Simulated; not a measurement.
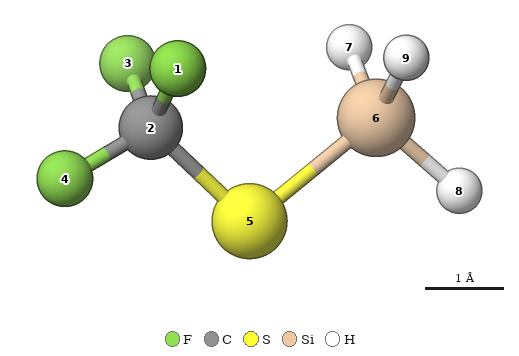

Figure 1. The structure as given in the input (ball-and-stick view, seen at a tilt; atoms are numbered from 1 in the order of the input). Bond lengths as drawn: C–F 1.33 to 1.34 Å, C–S 1.81 Å, H–Si 1.48 Å and S–Si 2.15 Å.

**Run report: CH3F3SSi, molecular dynamics (part 1 of 2)**

CH3F3SSi, SMILES FC(F)(F)S[SiH3], computed with RKS PBE/6-31G*.

The geometry comes from this level: PBE0-D4/def2-TZVP. Figures and captions count atoms from 1; the log counts them from 0 in places.

### Input file
```yaml
crystal:
  periodic: [false, false, false]
  atoms:
    - {symbol: F, position_ang: [1.827293, -0.470297, 0.518638]}
    - {symbol: C, position_ang: [1.301573, -0.342114, -0.701996]}
    - {symbol: F, position_ang: [0.751594, -1.518043, -1.013057]}
    - {symbol: F, position_ang: [2.298045, -0.119672, -1.554481]}
    - {symbol: S, position_ang: [0.129957, 1.031283, -0.819077]}
    - {symbol: Si, position_ang: [-1.307702, 0.414547, 0.659461]}
    - {symbol: H, position_ang: [-1.907276, -0.891237, 0.300312]}
    - {symbol: H, position_ang: [-2.313749, 1.499543, 0.588675]}
    - {symbol: H, position_ang: [-0.691134, 0.349891, 2.004525]}
basis:
  gaussian: {orbitals: "6-31G*"}
hamiltonian: {xc: {name: PBE}}
md: {timestep: 0.5 fs, n_steps: 50, ensemble: nve, temperature: 700, initial_velocities: maxwell_boltzmann, seed: 616}
```

Launch command:
```bash
dft run in.yaml --threads 4 --pin off --events-out ev --progress --plain --max-ram 10444MiB
```

### Output
```
Functional definition: PBE
  name "PBE"
  cite "Perdew, Burke & Ernzerhof, Phys. Rev. Lett. 77, 3865 (1996) doi:10.1103/PhysRevLett.77.3865"
  parent pbe
  parameter kappa = 0.804
  parameter beta = 0.06672455060314922
  exchange = pbe_x(kappa = kappa, mu = beta*pi^2/3)
  correlation = pbe_c(beta = beta)
1095 factors; their error is unknown
mean field evaluation 1: about -27928.9008 eV, gradient 3.6e1 eV
mean field evaluation 2: about -27925.9667 eV, gradient 5.9e1 eV
mean field evaluation 4: about -27930.9656 eV, gradient 1.6e0 eV
mean field evaluation 8: about -27930.9715 eV, gradient 2.5e-2 eV
mean field evaluation 16: about -27930.8817 eV, gradient 1.4e-4 eV
mean field -27930.88171125 eV, -1026.4409706567 hartree, gradient 1.3e-5 eV, S^2 0.000000; 0 other end points of the search recorded, 0 dependent functions left out
the calculation of the forces begins
reference -27930.88174082 eV, -1026.4409717435 hartree; 33, 33 occupied and 71, 71 virtual orbitals, 1095 factors
md step     0: t =     0.00 fs  T =   700.0 K  F+E_penalty+E_count = -27930.88171125 eV  E_kin = 0.633374 eV  conserved = -27930.24833725 eV  (26 SCF iters)
these checks for a lower state are left out or cut short: starts, cluster_reference, orbital_swaps, neighbouring_geometries, increment
1095 factors; their error is unknown
mean field -27930.87834901 eV, -1026.4408470969 hartree, gradient 8.9e-6 eV, S^2 0.000000; 0 other end points of the search recorded, 0 dependent functions left out
the calculation of the forces begins
reference -27930.87837855 eV, -1026.4408481824 hartree; 33, 33 occupied and 71, 71 virtual orbitals, 1095 factors
md step     1: t =     0.50 fs  T =   696.3 K  F+E_penalty+E_count = -27930.87834901 eV  E_kin = 0.629993 eV  conserved = -27930.24835605 eV  (29 SCF iters)
[... from here on the SCF iterations and repeated set-up lines of each step are left out, up to the last step ...]
md step     2: t =     1.00 fs  T =   685.0 K  F+E_penalty+E_count = -27930.86809040 eV  E_kin = 0.619767 eV  conserved = -27930.24832349 eV  (29 SCF iters)
md step     3: t =     1.50 fs  T =   666.7 K  F+E_penalty+E_count = -27930.85150355 eV  E_kin = 0.603255 eV  conserved = -27930.24824865 eV  (28 SCF iters)
md step     4: t =     2.00 fs  T =   642.9 K  F+E_penalty+E_count = -27930.82981450 eV  E_kin = 0.581667 eV  conserved = -27930.24814791 eV  (29 SCF iters)
md step     5: t =     2.50 fs  T =   615.2 K  F+E_penalty+E_count = -27930.80465373 eV  E_kin = 0.556614 eV  conserved = -27930.24803976 eV  (29 SCF iters)
md step     6: t =     3.00 fs  T =   585.6 K  F+E_penalty+E_count = -27930.77776042 eV  E_kin = 0.529819 eV  conserved = -27930.24794185 eV  (30 SCF iters)
md step     7: t =     3.50 fs  T =   555.7 K  F+E_penalty+E_count = -27930.75071275 eV  E_kin = 0.502847 eV  conserved = -27930.24786612 eV  (31 SCF iters)
md step     8: t =     4.00 fs  T =   527.1 K  F+E_penalty+E_count = -27930.72474061 eV  E_kin = 0.476924 eV  conserved = -27930.24781705 eV  (31 SCF iters)
md step     9: t =     4.50 fs  T =   500.5 K  F+E_penalty+E_count = -27930.70064281 eV  E_kin = 0.452848 eV  conserved = -27930.24779492 eV  (32 SCF iters)
md step    10: t =     5.00 fs  T =   476.3 K  F+E_penalty+E_count = -27930.67878904 eV  E_kin = 0.430994 eV  conserved = -27930.24779517 eV  (31 SCF iters)
md step    11: t =     5.50 fs  T =   454.6 K  F+E_penalty+E_count = -27930.65918425 eV  E_kin = 0.411372 eV  conserved = -27930.24781222 eV  (31 SCF iters)
md step    12: t =     6.00 fs  T =   435.1 K  F+E_penalty+E_count = -27930.64155384 eV  E_kin = 0.393713 eV  conserved = -27930.24784085 eV  (32 SCF iters)
md step    13: t =     6.50 fs  T =   417.3 K  F+E_penalty+E_count = -27930.62542714 eV  E_kin = 0.377549 eV  conserved = -27930.24787799 eV  (32 SCF iters)
md step    14: t =     7.00 fs  T =   400.4 K  F+E_penalty+E_count = -27930.61020374 eV  E_kin = 0.362285 eV  conserved = -27930.24791885 eV  (32 SCF iters)
md step    15: t =     7.50 fs  T =   383.8 K  F+E_penalty+E_count = -27930.59522078 eV  E_kin = 0.347261 eV  conserved = -27930.24795999 eV  (32 SCF iters)
md step    16: t =     8.00 fs  T =   366.7 K  F+E_penalty+E_count = -27930.57982186 eV  E_kin = 0.331825 eV  conserved = -27930.24799638 eV  (32 SCF iters)
md step    17: t =     8.50 fs  T =   348.6 K  F+E_penalty+E_count = -27930.56344811 eV  E_kin = 0.315428 eV  conserved = -27930.24802039 eV  (29 SCF iters)
md step    18: t =     9.00 fs  T =   329.1 K  F+E_penalty+E_count = -27930.54575567 eV  E_kin = 0.297732 eV  conserved = -27930.24802374 eV  (31 SCF iters)
md step    19: t =     9.50 fs  T =   308.1 K  F+E_penalty+E_count = -27930.52674280 eV  E_kin = 0.278744 eV  conserved = -27930.24799849 eV  (31 SCF iters)
md step    20: t =    10.00 fs  T =   286.2 K  F+E_penalty+E_count = -27930.50686120 eV  E_kin = 0.258919 eV  conserved = -27930.24794260 eV  (31 SCF iters)
md step    21: t =    10.50 fs  T =   264.4 K  F+E_penalty+E_count = -27930.48705522 eV  E_kin = 0.239197 eV  conserved = -27930.24785827 eV  (31 SCF iters)
md step    22: t =    11.00 fs  T =   244.2 K  F+E_penalty+E_count = -27930.46869986 eV  E_kin = 0.220942 eV  conserved = -27930.24775811 eV  (30 SCF iters)
md step    23: t =    11.50 fs  T =   227.4 K  F+E_penalty+E_count = -27930.45339687 eV  E_kin = 0.205734 eV  conserved = -27930.24766290 eV  (31 SCF iters)
md step    24: t =    12.00 fs  T =   215.6 K  F+E_penalty+E_count = -27930.44265233 eV  E_kin = 0.195056 eV  conserved = -27930.24759658 eV  (31 SCF iters)
md step    25: t =    12.50 fs  T =   209.9 K  F+E_penalty+E_count = -27930.43750615 eV  E_kin = 0.189927 eV  conserved = -27930.24757910 eV  (31 SCF iters)
md step    26: t =    13.00 fs  T =   210.7 K  F+E_penalty+E_count = -27930.43822382 eV  E_kin = 0.190604 eV  conserved = -27930.24761950 eV  (31 SCF iters)
md step    27: t =    13.50 fs  T =   217.1 K  F+E_penalty+E_count = -27930.44416216 eV  E_kin = 0.196450 eV  conserved = -27930.24771201 eV  (32 SCF iters)
md step    28: t =    14.00 fs  T =   227.7 K  F+E_penalty+E_count = -27930.45387134 eV  E_kin = 0.206036 eV  conserved = -27930.24783538 eV  (32 SCF iters)
md step    29: t =    14.50 fs  T =   240.3 K  F+E_penalty+E_count = -27930.46542023 eV  E_kin = 0.217460 eV  conserved = -27930.24795999 eV  (31 SCF iters)
md step    30: t =    15.00 fs  T =   252.9 K  F+E_penalty+E_count = -27930.47684641 eV  E_kin = 0.228788 eV  conserved = -27930.24805848 eV  (32 SCF iters)
md step    31: t =    15.50 fs  T =   263.6 K  F+E_penalty+E_count = -27930.48658923 eV  E_kin = 0.238478 eV  conserved = -27930.24811129 eV  (31 SCF iters)
md step    32: t =    16.00 fs  T =   271.5 K  F+E_penalty+E_count = -27930.49379072 eV  E_kin = 0.245678 eV  conserved = -27930.24811273 eV  (32 SCF iters)
md step    33: t =    16.50 fs  T =   276.7 K  F+E_penalty+E_count = -27930.49839007 eV  E_kin = 0.250319 eV  conserved = -27930.24807085 eV  (31 SCF iters)
md step    34: t =    17.00 fs  T =   279.6 K  F+E_penalty+E_count = -27930.50101320 eV  E_kin = 0.253012 eV  conserved = -27930.24800122 eV  (31 SCF iters)
md step    35: t =    17.50 fs  T =   281.6 K  F+E_penalty+E_count = -27930.50272599 eV  E_kin = 0.254802 eV  conserved = -27930.24792360 eV  (31 SCF iters)
md step    36: t =    18.00 fs  T =   283.9 K  F+E_penalty+E_count = -27930.50473312 eV  E_kin = 0.256879 eV  conserved = -27930.24785450 eV  (28 SCF iters)
md step    37: t =    18.50 fs  T =   287.7 K  F+E_penalty+E_count = -27930.50811767 eV  E_kin = 0.260313 eV  conserved = -27930.24780473 eV  (31 SCF iters)
md step    38: t =    19.00 fs  T =   293.9 K  F+E_penalty+E_count = -27930.51367165 eV  E_kin = 0.265894 eV  conserved = -27930.24777724 eV  (31 SCF iters)
md step    39: t =    19.50 fs  T =   302.9 K  F+E_penalty+E_count = -27930.52183627 eV  E_kin = 0.274066 eV  conserved = -27930.24777061 eV  (31 SCF iters)
md step    40: t =    20.00 fs  T =   314.9 K  F+E_penalty+E_count = -27930.53272218 eV  E_kin = 0.284942 eV  conserved = -27930.24778035 eV  (31 SCF iters)
md step    41: t =    20.50 fs  T =   329.8 K  F+E_penalty+E_count = -27930.54617285 eV  E_kin = 0.298371 eV  conserved = -27930.24780145 eV  (30 SCF iters)
md step    42: t =    21.00 fs  T =   347.0 K  F+E_penalty+E_count = -27930.56183160 eV  E_kin = 0.314000 eV  conserved = -27930.24783154 eV  (31 SCF iters)
md step    43: t =    21.50 fs  T =   366.2 K  F+E_penalty+E_count = -27930.57918515 eV  E_kin = 0.331315 eV  conserved = -27930.24787005 eV  (31 SCF iters)
md step    44: t =    22.00 fs  T =   386.4 K  F+E_penalty+E_count = -27930.59758349 eV  E_kin = 0.349667 eV  conserved = -27930.24791648 eV  (31 SCF iters)
md step    45: t =    22.50 fs  T =   407.0 K  F+E_penalty+E_count = -27930.61625068 eV  E_kin = 0.368281 eV  conserved = -27930.24796972 eV  (31 SCF iters)
md step    46: t =    23.00 fs  T =   426.9 K  F+E_penalty+E_count = -27930.63430582 eV  E_kin = 0.386279 eV  conserved = -27930.24802709 eV  (31 SCF iters)
md step    47: t =    23.50 fs  T =   445.1 K  F+E_penalty+E_count = -27930.65081363 eV  E_kin = 0.402731 eV  conserved = -27930.24808310 eV  (31 SCF iters)
md step    48: t =    24.00 fs  T =   460.6 K  F+E_penalty+E_count = -27930.66487666 eV  E_kin = 0.416747 eV  conserved = -27930.24812937 eV  (31 SCF iters)
md step    49: t =    24.50 fs  T =   472.6 K  F+E_penalty+E_count = -27930.67576572 eV  E_kin = 0.427611 eV  conserved = -27930.24815520 eV  (31 SCF iters)
these checks for a lower state are left out or cut short: starts, cluster_reference, orbital_swaps, neighbouring_geometries, increment
1095 factors; their error is unknown
mean field -27930.68307334 eV, -1026.4336708482 hartree, gradient 8.9e-6 eV, S^2 0.000000; 0 other end points of the search recorded, 0 dependent functions left out
the calculation of the forces begins
reference -27930.68310301 eV, -1026.4336719388 hartree; 33, 33 occupied and 71, 71 virtual orbitals, 1095 factors
1095 factors; their error is unknown
mean field evaluation 416: about -27930.7711 eV, gradient 2.1e-1 eV
mean field -27930.68307334 eV, -1026.4336708482 hartree, gradient 1.4e-5 eV, S^2 0.000000; 1 other end points of the search recorded, 0 dependent functions left out
the calculation of the forces begins
reference -27930.68310301 eV, -1026.4336719388 hartree; 33, 33 occupied and 71, 71 virtual orbitals, 1095 factors
md step    50: t =    25.00 fs  T =   480.7 K  F+E_penalty+E_count = -27930.68307334 eV  E_kin = 0.434920 eV  conserved = -27930.24815360 eV  (28 SCF iters)
```

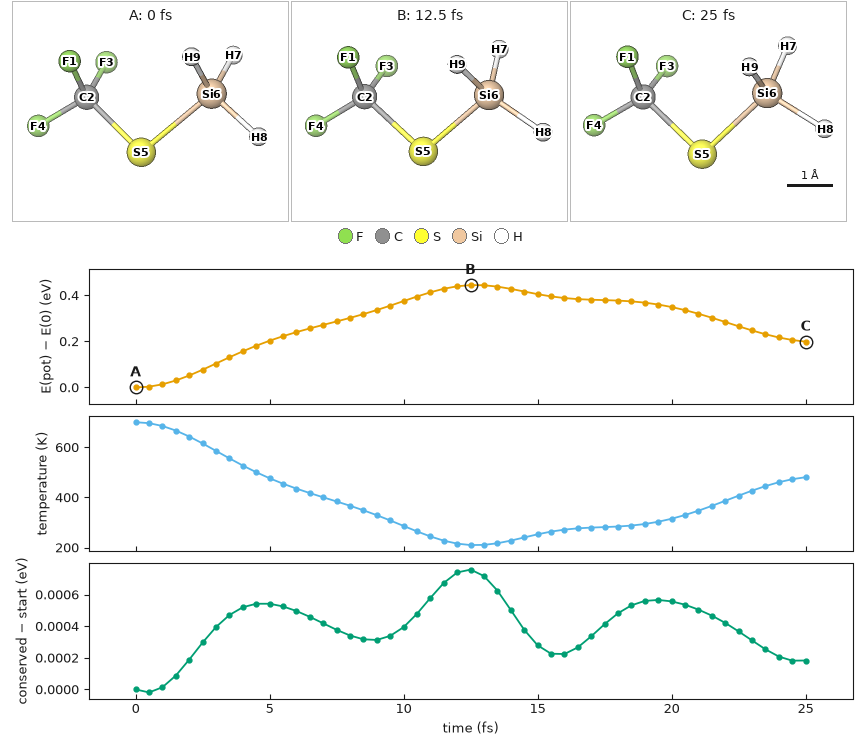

Figure 2. Frames of the molecular dynamics (ball-and-stick, seen at a tilt) above the curves, on which the letters mark them. The trajectory kept here has 51 frames over 25 fs. The temperature starts at 700 K, ranges from 210 to 700 K and averages 321 K over the second half. The potential energy ends 0.199 eV above its first value. The conserved quantity stays within 0.00078 eV. After an unweighted best fit of the last frame on the first, the root-mean-square displacement is 0.15 Å.

```
Total energy: -27930.68310301 eV, -1026.4336719388 hartree
Atom 0 at     1.841488    -0.529272     0.613778 Å, force    -0.631057     0.327202    -1.500437 eV/Å
Atom 1 at     1.343849    -0.328829    -0.667469 Å, force    -0.832056    -0.357870    -0.326023 eV/Å
Atom 2 at     0.691540    -1.460159    -1.082535 Å, force     0.697279    -0.167047     0.680296 eV/Å
Atom 3 at     2.351787    -0.123371    -1.531744 Å, force     0.106722     0.155594     0.544841 eV/Å
Atom 4 at     0.057321     1.028836    -0.892822 Å, force     0.888819     0.079470     0.266551 eV/Å
Atom 5 at    -1.246597     0.413374     0.683137 Å, force    -1.363440     0.534269     0.632125 eV/Å
Atom 6 at    -1.796436    -0.967862     0.554644 Å, force     0.217029    -0.160103    -0.081312 eV/Å
Atom 7 at    -2.492946     1.327927     0.663470 Å, force     0.689805    -0.276979    -0.272229 eV/Å
Atom 8 at    -0.667372     0.640629     2.037624 Å, force     0.226898    -0.134537     0.056188 eV/Å
Dipole moment:    -0.106291    -0.020718     0.129430 e Å
```

### Trajectory as extended XYZ (Å, eV, eV/Å), 22 of the 51 frames kept, from step=0 to step=50
```
9
Properties=species:S:1:pos:R:3:forces:R:3 step=0 time_fs=0.0 energy=-27930.88171 temperature=700.0
F     1.8273   -0.4703    0.5186    0.3256  -0.0391   1.0033
C     1.3016   -0.3421   -0.7020   -0.0722   0.1557  -0.0649
F     0.7516   -1.5180   -1.0131   -0.5342  -0.8761  -0.2248
F     2.2980   -0.1197   -1.5545    0.7227   0.2724  -0.6930
S     0.1300    1.0313   -0.8191   -0.2293   0.5600  -0.2289
Si   -1.3077    0.4145    0.6595    0.0597   0.0239  -0.0572
H    -1.9073   -0.8912    0.3003   -0.1377  -0.2397  -0.0263
H    -2.3137    1.4995    0.5887   -0.2046   0.1689   0.0234
H    -0.6911    0.3499    2.0045    0.0699  -0.0259   0.2684
9
Properties=species:S:1:pos:R:3:forces:R:3 step=2 time_fs=1.0 energy=-27930.86809 temperature=685.0
F     1.8286   -0.4734    0.5261    0.2785  -0.0329   0.8187
C     1.3026   -0.3443   -0.6978    0.0589   0.4111  -0.0719
F     0.7510   -1.5080   -1.0173   -0.6219  -1.1742  -0.2173
F     2.2991   -0.1223   -1.5565    0.6468   0.3009  -0.5297
S     0.1236    1.0273   -0.8181   -0.0572   0.6603  -0.3741
Si   -1.3055    0.4186    0.6557    0.3899  -0.5335   0.3443
H    -1.8725   -0.9182    0.3009   -0.1048   0.0013   0.0501
H    -2.3102    1.4849    0.5905   -0.4064   0.3513   0.0307
H    -0.6357    0.3494    2.0004   -0.1839   0.0157  -0.0508
9
Properties=species:S:1:pos:R:3:forces:R:3 step=5 time_fs=2.5 energy=-27930.80465 temperature=615.2
F     1.8309   -0.4781    0.5380    0.1931  -0.0213   0.5062
C     1.3042   -0.3468   -0.6916    0.2620   0.7410  -0.0738
F     0.7495   -1.4941   -1.0239   -0.7266  -1.5628  -0.1961
F     2.3014   -0.1259   -1.5600    0.5150   0.3374  -0.2684
S     0.1141    1.0217   -0.8168    0.2027   0.8103  -0.5965
Si   -1.3020    0.4243    0.6504    0.7514  -1.2317   0.8552
H    -1.8223   -0.9580    0.3029   -0.0747   0.3654   0.1534
H    -2.3126    1.4694    0.5937   -0.5766   0.4857   0.0474
H    -0.5566    0.3490    1.9925   -0.5463   0.0760  -0.4274
```

Time and hardware: the run behind this (9 atoms in its input) took 45 s of wall time on 4 threads of Intel Xeon at 2.6 GHz. The host was shared, and the program was a development build.
